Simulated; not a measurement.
SnO (slab)

```yaml
crystal:
  lattice:
    - [3.82056, -0.00001, 0.00000]
    - [0.00001, 3.82056, 0.00000]
    - [0.00000, 0.00000, 22.22811]
  atoms:
    - { symbol: Sn, position: [0.75000, 0.25000, 0.20245] }
    - { symbol: O, position: [0.25000, 0.25000, 0.25562] }
    - { symbol: O, position: [0.75000, 0.75000, 0.25562] }
    - { symbol: Sn, position: [0.25000, 0.75000, 0.30880] }
    - { symbol: Sn, position: [0.75000, 0.25000, 0.54724] }
    - { symbol: O, position: [0.25000, 0.25000, 0.60041] }
    - { symbol: O, position: [0.75000, 0.75000, 0.60041] }
    - { symbol: Sn, position: [0.25000, 0.75000, 0.65359] }
```

Computed with an electronic-structure code, DFT PBE+D3(BJ), scalar-relativistic, plane waves, PAW.

Core electrons are frozen (PAW), and the valence fields are smoothed inside the atomic spheres.

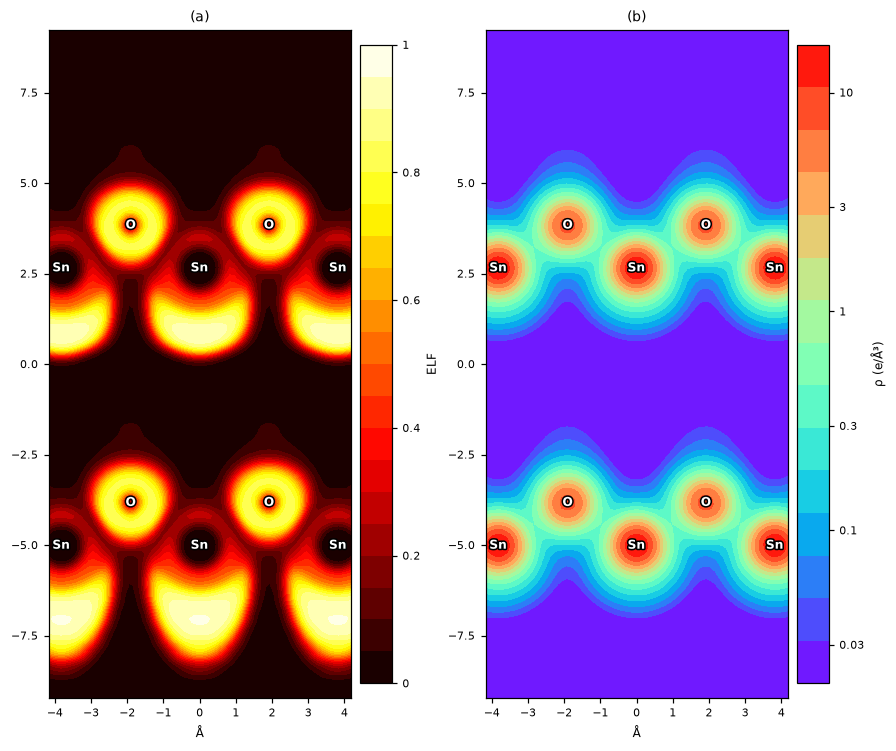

Figure 1. (a) electron localisation function; (b) valence charge density (pseudo) on the (100) plane of the calculation cell, a cut from vacuum to vacuum.

Q: What do the fields say about this system?

A:
- Atoms in the plane: Sn and O.
- Sn–O (2.25 Å): the density is about 0.45 e/Å³ at the midpoint; the ELF peaks at about 0.85 in the valence shell of O, 0.6 Å from its nucleus, and is about 0.20 at the midpoint; no localised pair shows between them.
- The density dies away to nearly zero in the vacuum.

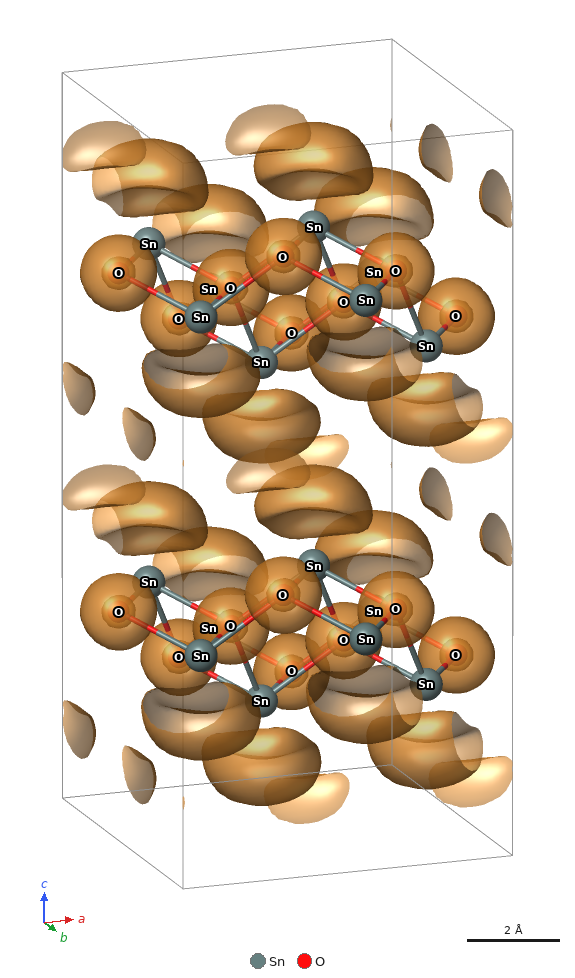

Figure 2. Isosurface of the ELF at 0.7 (orange), seen at an oblique angle. Only the valence region is drawn (cores and ρ < 0.01 e/Å³ removed). Sticks mark near contacts.

Q: Where are the electrons localised?

A: The surface consists of four lobes on Sn, pointing away from the bonds (lone pairs) and four regions wrapped around O (the valence shell of each), counted in one cell of 8 atoms. Counts are for one cell; the picture repeats the cell along the surface.

Q: Does the calculation make it a metal, or give it a gap?

A: It is gapped, with a Kohn–Sham gap of 2.8 eV on the k-point mesh, an upper bound to the gap of this method.

Timing: the PBE+D3(BJ) single point behind this (8 atoms in its input) took 4.5 s of wall time on 2 threads of Intel Xeon 6975P-C (Granite Rapids), with a peak memory of 0.6 GiB. The command was `dft run input.yaml --threads 2 --pin off --max-ram 6144MiB --backend cpu --events-out ev --progress --plain --runs-dir out`. The host was shared, and the program was a development build.
